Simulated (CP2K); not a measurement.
**NiS: density, localisation and related maps**

The calculation's input:

```
&GLOBAL
  PROJECT nis_scf
  RUN_TYPE ENERGY_FORCE
  PRINT_LEVEL LOW
&END GLOBAL
&FORCE_EVAL
  METHOD QS
  STRESS_TENSOR ANALYTICAL
  &DFT
    BASIS_SET_FILE_NAME BASIS_MOLOPT
    BASIS_SET_FILE_NAME BASIS_MOLOPT_UZH
    POTENTIAL_FILE_NAME GTH_POTENTIALS
    UKS T
    MULTIPLICITY 3
    &MGRID
      CUTOFF 600
      REL_CUTOFF 60
      NGRIDS 5
    &END MGRID
    &QS
      METHOD GPW
      EPS_DEFAULT 1.0E-9
    &END QS
    &KPOINTS
      SCHEME MONKHORST-PACK 7 7 4
      GAMMA_CENTERED T
      SYMMETRY T
      SYMMETRY_BACKEND SPGLIB
    &END KPOINTS
    &SCF
      SCF_GUESS ATOMIC
      EPS_SCF 1.0E-6
      MAX_SCF 150
      ADDED_MOS 20 22
      CHOLESKY OFF
      EPS_EIGVAL 1.0E-7
      &DIAGONALIZATION ON
        ALGORITHM STANDARD
      &END DIAGONALIZATION
      &MIXING ON
        METHOD PULAY_MIXING
        ALPHA 0.4
        BETA 1.5
        NBUFFER 6
      &END MIXING
      &SMEAR ON
        METHOD FERMI_DIRAC
        ELECTRONIC_TEMPERATURE 580.23
      &END SMEAR
    &END SCF
    &XC
      &XC_FUNCTIONAL
        &PBE
          PARAMETRIZATION PBESOL
        &END PBE
      &END XC_FUNCTIONAL
    &END XC
    &PRINT
      &KPOINTS ON
      &END KPOINTS
      &MULLIKEN ON
      &END MULLIKEN
      &MO ON
        ENERGIES T
        OCCUPATION_NUMBERS T
        &EACH
          QS_SCF 0
        &END EACH
        ADD_LAST NUMERIC
      &END MO
      &E_DENSITY_CUBE ON
        STRIDE 2
      &END E_DENSITY_CUBE
      &V_HARTREE_CUBE ON
        STRIDE 2
      &END V_HARTREE_CUBE
      &ELF_CUBE ON
        STRIDE 2
      &END ELF_CUBE
    &END PRINT
  &END DFT
  &SUBSYS
    &CELL
      A 3.4250000000 0.0000000000 0.0000000000
      B -1.7125000000 2.9661370080 0.0000000000
      C 0.0000000000 0.0000000000 5.3400000000
      PERIODIC XYZ
    &END CELL
    &COORD
      SCALED
      Ni  0.0000000000 0.0000000000 0.5000000000
      Ni  0.0000000000 0.0000000000 0.0000000000
      S   0.6666666667 0.3333333333 0.7500000000
      S   0.3333333333 0.6666666667 0.2500000000
    &END COORD
    &KIND Ni
      BASIS_SET DZVP-MOLOPT-SR-GTH-q18
      POTENTIAL GTH-PBE-q18
      MAGNETIZATION 1.0
    &END KIND
    &KIND S
      BASIS_SET DZVP-MOLOPT-PBE-GTH-q6
      POTENTIAL GTH-PBE-q6
      POTENTIAL_FILE_NAME POTENTIAL_UZH
    &END KIND
    &PRINT
      &ATOMIC_COORDINATES ON
      &END ATOMIC_COORDINATES
      &CELL ON
      &END CELL
      &SYMMETRY ON
      &END SYMMETRY
    &END PRINT
  &END SUBSYS
  &PRINT
    &FORCES ON
    &END FORCES
    &STRESS_TENSOR ON
    &END STRESS_TENSOR
  &END PRINT
&END FORCE_EVAL
```

Launched as:

```sh
OMP_NUM_THREADS=1 mpirun -n 4 cp2k.psmp -i nis_scf.inp -o nis_scf.out
```

Below, planes, directions and counts refer to the conventional cell (a = 3.42 Å, b = 3.43 Å, c = 5.34 Å, α = 90.00°, β = 90.00°, γ = 120.00°).

Space group P6₃/mmc; computed pressure about −8 GPa in this cell; spin-polarised, but the moments vanished.

All numbers below come from Kohn-Sham DFT of a periodic cell, PBEsol, GTH-PBE with UZH-DZVP basis (short-range sets on d metals) in CP2K 2026.2.

The density is the valence pseudo-density of a pseudopotential calculation; it isn't the true density close to the nuclei.

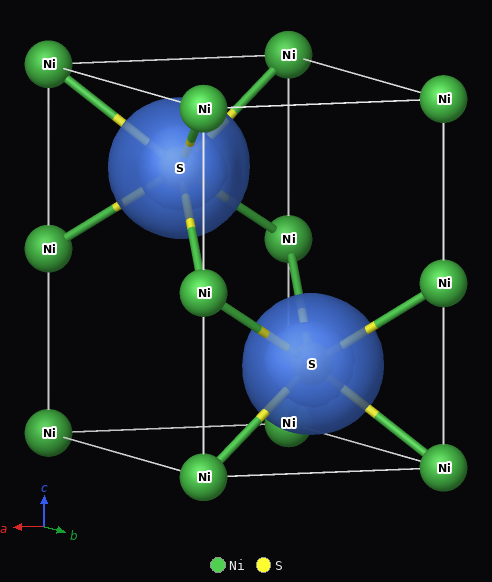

Figure 1. Isosurface of the electron localisation function of the up spins at 0.55 (blue), seen at an oblique angle. Core shells and regions of very low density are left out. Sticks mark near contacts.

Identify the bonds, lone pairs and shells in this picture.

At this value the surface marks out two regions wrapped around S (the valence shell of each), counted in one cell of 4 atoms. Any copies at cell faces, edges or corners count once. Along the contacts the grid gives the following. Ni–S (2.39 Å): the ELF peaks at about 0.70 in the valence shell of S, 0.8 Å from its nucleus, and is about 0.25 at the midpoint.

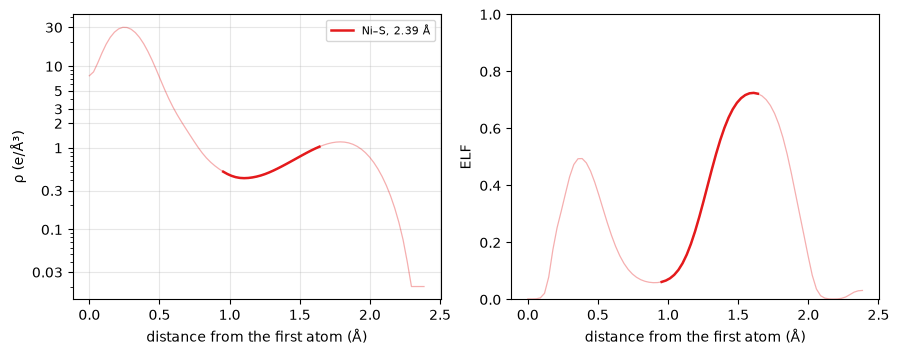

Figure 2. Valence electron density and electron localisation function of the up spins along straight lines between neighbouring atoms. Thin, pale parts lie inside the atomic spheres.

What can be read from the curves?

Ni–S (2.39 Å): ρ at the midpoint is about 0.45 e/Å³; the ELF peaks at about 0.70 in the valence shell of S, 0.8 Å from its nucleus, and is about 0.25 at the midpoint.

The PBEsol single point behind this (4 atoms in its input) needed 24 s of wall time on 4 MPI ranks of Arm Neoverse V2. The host was shared, so the time is rough.
